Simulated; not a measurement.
# The crystal structure of AlAs

AlAs (space group P6₃mc, No. 186), with a = 3.971 Å and c = 6.529 Å. This is the relaxed structure, by LDA.

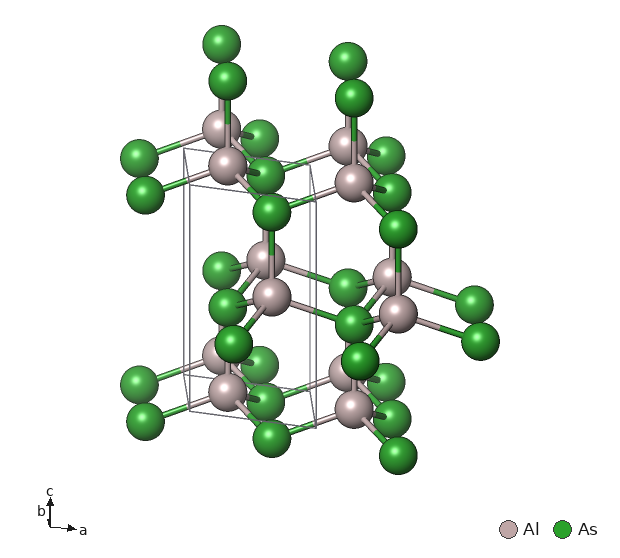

Thin lines mark the conventional cell. Atoms beyond the cell are drawn where they complete the neighbours of those inside.

**How many As atoms surround each Al, and how are they arranged?** Four As, at the corners of a tetrahedron, 2.43–2.44 Å away.

**And seen from As: to which atoms is it bound?** To four Al.

**Which formula do these two numbers give?** Each Al has 4 bonds to As and each As has 4 to Al, so there is 4/4 = 1 As for each Al: AlAs.

This is not the usual form of AlAs, which has the space group F4̄3m.

Run time: 7.2 s on 2 threads of Arm Neoverse V2, shared host (cell relaxation, LDA, AlAs, 4 atoms, k-mesh 9×9×4, cutoff 420 eV).
